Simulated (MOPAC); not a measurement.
# C7H14O (4-heptanone) at PM3

What is the adiabatic ionisation energy of C7H14O (4-heptanone) at PM3? 

The calculation is run with MOPAC 23.2.5.

18 further runs of the same task are left out: 2 that didn't finish, 16 set aside as unsound or not needed.

**What was measured.**

From CRC Handbook of Chemistry and Physics, for the gas at 298.15 K: heat of formation -71.3 kcal/mol.

How close the calculation comes is told below.

## 1. The structure to begin with

The species is C7H14O (22 atoms), meant as a singlet with charge 0. As SMILES, `CCCC(=O)CCC`. All atoms were displaced at random from a relaxed shape. The run starts from this shape.

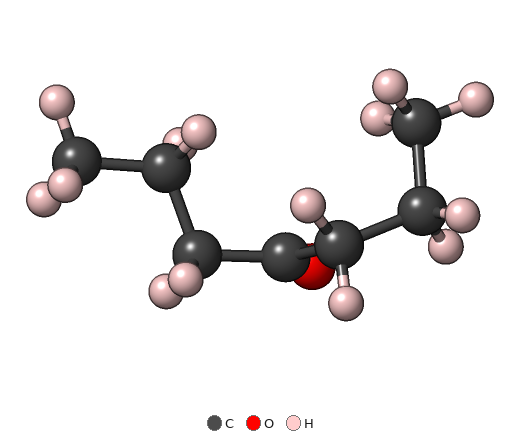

Viewed from a chosen angle; carbon dark grey, oxygen red, hydrogen pink.

## 2. A geometry optimisation at PM3

Input file mol.mop:

```
MULLIK EF GRADIENTS GNORM=0.01 CYCLES=300 DISP PM3 AUX(PRECISION=9) THREADS=1
C7H14O optimise

C      0.231444 +1     0.473311 +1    -3.211888 +1
C      0.228345 +1    -0.019730 +1    -1.781295 +1
C     -1.129133 +1     0.160633 +1    -1.079648 +1
C     -1.074410 +1    -0.375182 +1     0.320001 +1
O     -1.383917 +1    -1.517617 +1     0.585835 +1
C     -0.568219 +1     0.610563 +1     1.372383 +1
C      0.057514 +1    -0.100461 +1     2.596866 +1
C      1.403628 +1    -0.744035 +1     2.234777 +1
H     -0.567651 +1    -0.017343 +1    -3.787446 +1
H      1.157603 +1     0.331947 +1    -3.673350 +1
H      0.009399 +1     1.547183 +1    -3.182413 +1
H      0.447729 +1    -1.128114 +1    -1.776660 +1
H      0.992753 +1     0.459796 +1    -1.209321 +1
H     -1.907876 +1    -0.363427 +1    -1.631578 +1
H     -1.372229 +1     1.237568 +1    -1.046923 +1
H     -1.432519 +1     1.173341 +1     1.686135 +1
H      0.149678 +1     1.278076 +1     0.898278 +1
H      0.199883 +1     0.608926 +1     3.398972 +1
H     -0.639455 +1    -0.893313 +1     2.912230 +1
H      1.844905 +1    -1.199917 +1     3.121665 +1
H      1.263510 +1    -1.473746 +1     1.456441 +1
H      2.098142 +1     0.014100 +1     1.864183 +1
```

Command:

```sh
$ mopac mol.mop
```

mol.out:

```text
MOPAC v23.2.5
PM3 CALCULATION RESULTS
[...]
 *  GNORM      - EXIT WHEN GRADIENT NORM DROPS BELOW 0.010
[...]
           Empirical Formula: C7 H14 O  =    22 atoms
      MOLECULAR POINT GROUP   :   C1
[...]
 CYCLE:     1 TIME:   0.004 TIME LEFT:  2.00D  GRAD.:   124.582 HEAT: -66.84662
[...]
 CYCLE:   192 TIME:   0.004 TIME LEFT:  2.00D  GRAD.:     0.025 HEAT: -72.69996
[...]
     SCF FIELD WAS ACHIEVED
[...]
                              SUM =        -72.69996 KCAL/MOL = FINAL HEAT OF FORMATION
          TOTAL ENERGY            =      -1340.21785 EV
          ELECTRONIC ENERGY       =      -6566.53303 EV
          CORE-CORE REPULSION     =       5226.31518 EV
          COSMO AREA              =        170.42 SQUARE ANGSTROMS
          COSMO VOLUME            =        170.71 CUBIC ANGSTROMS
          GRADIENT NORM           =          0.02538          =       0.00541 PER ATOM
          IONIZATION POTENTIAL    =         10.548754 EV
          HOMO LUMO ENERGIES (EV) =        -10.549  0.825
          NO. OF FILLED LEVELS    =         24
          MOLECULAR WEIGHT        =        114.1870         POINT GROUP:  C1
[...]
                             CARTESIAN COORDINATES
   1    C        0.452851392     0.404686431    -2.975684869
   2    C        0.285578634    -0.090468225    -1.557185215
   3    C       -1.135142902     0.128395194    -1.060372749
   4    C       -1.286580386    -0.356873541     0.369288497
   5    O       -1.853867267    -1.401569139     0.625218467
   6    C       -0.724358685     0.546815811     1.450675910
   7    C        0.179892747    -0.182320559     2.431899614
   8    C        1.511028400    -0.553353844     1.816718053
   9    H       -0.221249443    -0.115933618    -3.668898702
  10    H        1.478104412     0.244943633    -3.333014277
  11    H        0.239566436     1.478798489    -3.058276036
  12    H        0.542044894    -1.167215195    -1.495985058
  13    H        1.005619131     0.423401609    -0.885953579
[...]
              NET ATOMIC CHARGES AND DIPOLE CONTRIBUTIONS
  ATOM NO.   TYPE          CHARGE      No. of ELECS.   s-Pop       p-Pop
    1          C          -0.109856        4.1099     1.13820     2.97166
    2          C          -0.092231        4.0922     1.15703     2.93520
    3          C          -0.157076        4.1571     1.17161     2.98546
    4          C           0.276423        3.7236     1.21602     2.50755
    5          O          -0.311340        6.3113     1.86320     4.44814
    6          C          -0.152251        4.1523     1.16958     2.98267
    7          C          -0.086784        4.0868     1.15515     2.93164
    8          C          -0.118211        4.1182     1.14048     2.97773
    9          H           0.041743        0.9583     0.95826
   10          H           0.040699        0.9593     0.95930
   11          H           0.037992        0.9620     0.96201
   12          H           0.057832        0.9422     0.94217
[...]
 DIPOLE           X         Y         Z       TOTAL
 POINT-CHG.     1.200     1.783    -0.378     2.182
 HYBRID         0.104     0.383    -0.112     0.413
 SUM            1.304     2.166    -0.490     2.575
[...]
 * JOB ENDED NORMALLY *
[...]
```

Run time: 0.76 s. Hardware: 1 thread of AMD EPYC 9R14 (Zen 4), shared host.

The path in brief:

| step | energy from the first frame kept (eV) | largest force (eV/Å) |
| --- | --- | --- |
| 0 | 0.0000 | 2.4818 |
| 8 | -0.2267 | 0.1534 |
| 16 | -0.2322 | 0.1405 |
| 24 | -0.2352 | 0.0442 |
| 32 | -0.2361 | 0.0233 |
| 40 | -0.2369 | 0.0164 |
| 48 | -0.2373 | 0.0072 |
| 56 | -0.2375 | 0.0066 |
| 64 | -0.2381 | 0.0257 |
| 72 | -0.2394 | 0.0200 |
| 80 | -0.2411 | 0.0384 |
| 88 | -0.2414 | 0.0048 |
| 96 | -0.2414 | 0.0068 |
| 104 | -0.2415 | 0.0040 |
| 112 | -0.2523 | 0.0828 |
| 120 | -0.2535 | 0.0044 |
| 128 | -0.2537 | 0.0061 |
| 136 | -0.2537 | 0.0097 |
| 144 | -0.2538 | 0.0099 |
| 152 | -0.2538 | 0.0007 |
| 160 | -0.2538 | 0.0034 |
| 168 | -0.2538 | 0.0005 |
| 176 | -0.2538 | 0.0017 |
| 184 | -0.2538 | 0.0006 |
| 191 | -0.2538 | 0.0006 |

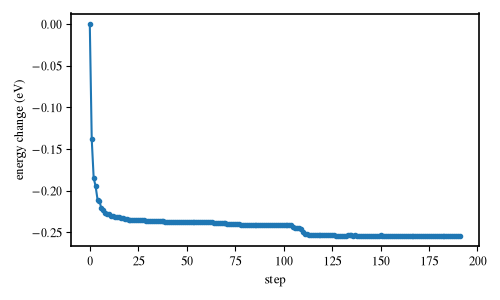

Energy along the run.

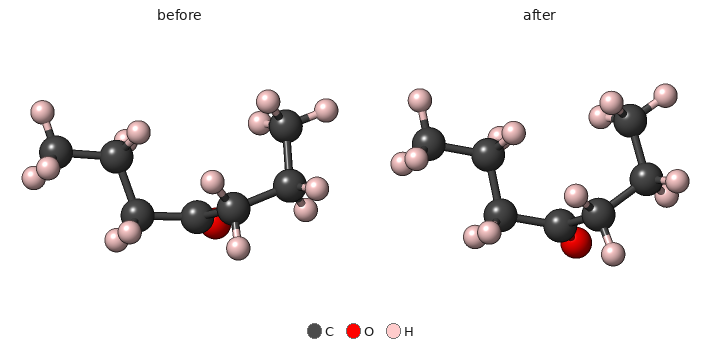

Before and after, at one scale.

After the run. Some bond lengths: C1–C2 1.512 Å, C2–C3 1.521 Å, C3–C4 1.517 Å, C4–O5 1.216 Å, C4–C6 1.517 Å, C6–C7 1.521 Å, C7–C8 1.513 Å, C1–H9 1.098 Å, C1–H10 1.097 Å, C1–H11 1.098 Å, C2–H12 1.109 Å, C2–H13 1.110 Å, C3–H14 1.109 Å, C3–H15 1.108 Å, C6–H16 1.108 Å, C6–H17 1.109 Å. Some angles: C1–C2–C3 111.3°, C2–C3–C4 110.8°, C3–C4–O5 121.3°, C3–C4–C6 116.4°, O5–C4–C6 122.3°, C4–C6–C7 113.2°, C6–C7–C8 112.2°, C1–C2–H12 110.1°, C1–C2–H13 110.1°, C3–C2–H12 109.7°.

## 3. The doublet cation: a geometry optimisation at PM3

Input file calc.mop:

```
DISP CHARGE=1 UHF GNORM=0.05 CYCLES=300 PM3 AUX(PRECISION=6) THREADS=1
C7H14O

C      0.452851 +1     0.404686 +1    -2.975685 +1
C      0.285579 +1    -0.090468 +1    -1.557185 +1
C     -1.135143 +1     0.128395 +1    -1.060373 +1
C     -1.286580 +1    -0.356874 +1     0.369288 +1
O     -1.853867 +1    -1.401569 +1     0.625218 +1
C     -0.724359 +1     0.546816 +1     1.450676 +1
C      0.179893 +1    -0.182321 +1     2.431900 +1
C      1.511028 +1    -0.553354 +1     1.816718 +1
H     -0.221249 +1    -0.115934 +1    -3.668899 +1
H      1.478104 +1     0.244944 +1    -3.333014 +1
H      0.239566 +1     1.478798 +1    -3.058276 +1
H      0.542045 +1    -1.167215 +1    -1.495985 +1
H      1.005619 +1     0.423402 +1    -0.885954 +1
H     -1.850845 +1    -0.390696 +1    -1.729389 +1
H     -1.401482 +1     1.203121 +1    -1.111559 +1
H     -1.578206 +1     1.000439 +1     1.992212 +1
H     -0.175078 +1     1.394030 +1     0.991525 +1
H      0.347033 +1     0.463666 +1     3.316469 +1
H     -0.328434 +1    -1.089314 +1     2.815450 +1
H      2.154433 +1    -1.066411 +1     2.542431 +1
H      1.385903 +1    -1.224379 +1     0.954798 +1
H      2.055922 +1     0.331841 +1     1.460145 +1
```

Command:

```sh
$ mopac calc.mop
```

calc.out:

```text
MOPAC v23.2.5
PM3 CALCULATION RESULTS
[...]
 *  GNORM      - EXIT WHEN GRADIENT NORM DROPS BELOW 0.050
[...]
           Empirical Formula: C7 H14 O  =    22 atoms
      MOLECULAR POINT GROUP   :   C1
[...]
 CYCLE:     1 TIME:   0.027 TIME LEFT:  2.00D  GRAD.:    27.327 HEAT:  154.3373
[...]
 CYCLE:    85 TIME:   0.004 TIME LEFT:  2.00D  GRAD.:     0.050 HEAT:  153.5918
[...]
     SCF FIELD WAS ACHIEVED
[...]
                              SUM =        153.59178 KCAL/MOL = FINAL HEAT OF FORMATION
          TOTAL ENERGY            =      -1330.40491 EV
          ELECTRONIC ENERGY       =      -6552.33925 EV
          CORE-CORE REPULSION     =       5221.93435 EV
          COSMO AREA              =        171.03 SQUARE ANGSTROMS
          COSMO VOLUME            =        171.55 CUBIC ANGSTROMS
          GRADIENT NORM           =          0.04962          =       0.01058 PER ATOM
          IONIZATION POTENTIAL    =         15.976775 EV
          ALPHA SOMO LUMO (EV)    =        -15.982 -6.671
          BETA  SOMO LUMO (EV)    =        -15.977 -8.982
          NO. OF ALPHA ELECTRONS  =         24
          NO. OF BETA  ELECTRONS  =         23
          MOLECULAR WEIGHT        =        114.1870         POINT GROUP:  C1
[...]
                             CARTESIAN COORDINATES
   1    C        0.424776331     0.439963543    -2.983751127
   2    C        0.282062578    -0.105082997    -1.579188921
   3    C       -1.144207213     0.119158266    -1.087738633
   4    C       -1.249608621    -0.352541042     0.365903073
   5    O       -1.753802276    -1.433195887     0.603450379
   6    C       -0.718404103     0.567750745     1.460070801
   7    C        0.173719232    -0.145624067     2.461069153
   8    C        1.476707890    -0.607145841     1.848063826
   9    H       -0.258739907    -0.054537859    -3.687285268
  10    H        1.446755619     0.279859926    -3.353856780
  11    H        0.225594280     1.519257285    -3.027894063
  12    H        0.531032148    -1.185454447    -1.561730502
  13    H        1.010095520     0.386593501    -0.899412524
[...]
              NET ATOMIC CHARGES AND DIPOLE CONTRIBUTIONS
  ATOM NO.   TYPE          CHARGE      No. of ELECS.   s-Pop       p-Pop
    1          C          -0.115042        4.1150     1.13782     2.97722
    2          C          -0.099001        4.0990     1.16331     2.93569
    3          C          -0.079806        4.0798     1.18277     2.89704
    4          C           0.283466        3.7165     1.28245     2.43409
    5          O           0.145337        5.8547     1.85789     3.99677
    6          C          -0.073888        4.0739     1.17983     2.89406
    7          C          -0.113432        4.1134     1.16191     2.95153
    8          C          -0.128601        4.1286     1.14068     2.98792
    9          H           0.061061        0.9389     0.93894
   10          H           0.077444        0.9226     0.92256
   11          H           0.058067        0.9419     0.94193
   12          H           0.074952        0.9250     0.92505
[...]
 DIPOLE           X         Y         Z       TOTAL
 POINT-CHG.    -2.270     0.846     0.680     2.516
 HYBRID        -0.403    -0.024     0.087     0.413
 SUM           -2.673     0.821     0.767     2.899
[...]
                    (S**2)  =    0.761483
[...]
 * JOB ENDED NORMALLY *
[...]
```

Run time: 0.5 s. Hardware: 1 thread of AMD EPYC 9R14 (Zen 4), shared host.

Step by step:

```csv
step,energy from the first frame kept (eV),largest force (eV/Å)
0,0.0000,0.6248
4,-0.0260,0.1849
8,-0.0285,0.0475
12,-0.0291,0.0945
16,-0.0294,0.0433
20,-0.0297,0.0307
24,-0.0302,0.0234
28,-0.0306,0.0201
32,-0.0312,0.0229
36,-0.0315,0.0208
40,-0.0317,0.0114
44,-0.0319,0.0061
48,-0.0320,0.0092
52,-0.0320,0.0059
56,-0.0321,0.0044
60,-0.0322,0.0074
64,-0.0322,0.0061
68,-0.0323,0.0040
72,-0.0323,0.0021
76,-0.0323,0.0042
80,-0.0323,0.0011
84,-0.0323,0.0009
```

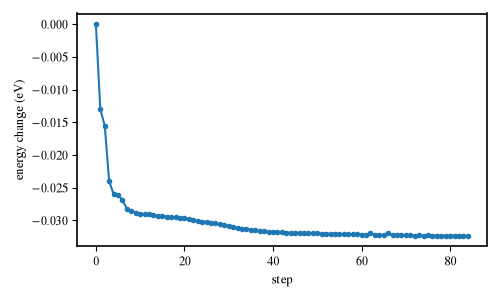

Energy along the run.

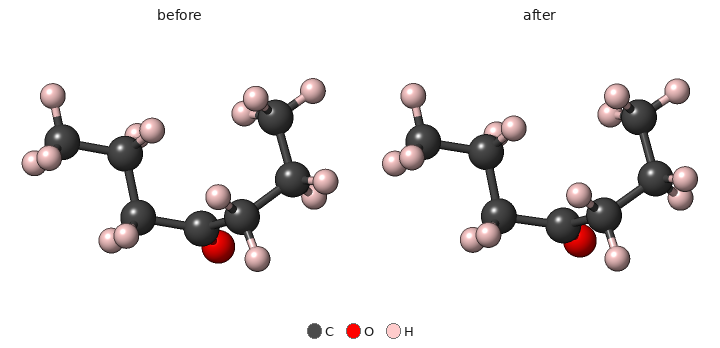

Before and after, at one scale.

After the run. Some bond lengths: C1–C2 1.513 Å, C2–C3 1.525 Å, C3–C4 1.532 Å, C4–O5 1.216 Å, C4–C6 1.525 Å, C6–C7 1.519 Å, C7–C8 1.512 Å, C1–H9 1.098 Å, C1–H10 1.099 Å, C1–H11 1.098 Å, C2–H12 1.109 Å, C2–H13 1.111 Å, C3–H14 1.111 Å, C3–H15 1.112 Å, C6–H16 1.113 Å, C6–H17 1.113 Å. Some angles: C1–C2–C3 109.5°, C2–C3–C4 109.0°, C3–C4–O5 119.2°, C3–C4–C6 118.1°, O5–C4–C6 122.7°, C4–C6–C7 113.2°, C6–C7–C8 112.5°, C1–C2–H12 110.1°, C1–C2–H13 110.3°, C3–C2–H12 110.4°.

## 4. Outcome

Level: PM3.

```
                                                               quantity           value
                                    run 1, PM3: total energy at the end    -49.25210 Eh
                                              run 1, PM3: dipole moment          2.58 D
                                                run 1, PM3: HOMO energy       -10.55 eV
                                                run 1, PM3: LUMO energy         0.82 eV
                                              run 1, PM3: HOMO–LUMO gap        11.37 eV
                                          run 1, PM3: heat of formation  -72.7 kcal/mol
                                doublet cation: total energy at the end    -48.89148 Eh
                             doublet cation: HOMO energy (over α and β)       -15.98 eV
                             doublet cation: LUMO energy (over α and β)        -8.98 eV
                                      doublet cation: heat of formation  153.6 kcal/mol
                                                   doublet cation: ⟨S²⟩           0.761
adiabatic ionisation energy (to the doublet cation, no zero-point term)        9.813 eV
```

**Reading.** The adiabatic ionisation energy (to the doublet cation, no zero-point term) is 9.81 eV (947 kJ/mol). The optimisation (run 1, PM3) took 191 steps and changed the energy by -0.254 eV. The measured heat of formation at 298 K is -71.3 kcal/mol (CRC Handbook of Chemistry and Physics); the method is off by -1.4 kcal/mol. The optimisation (doublet cation) took 84 steps and changed the energy by -0.032 eV.
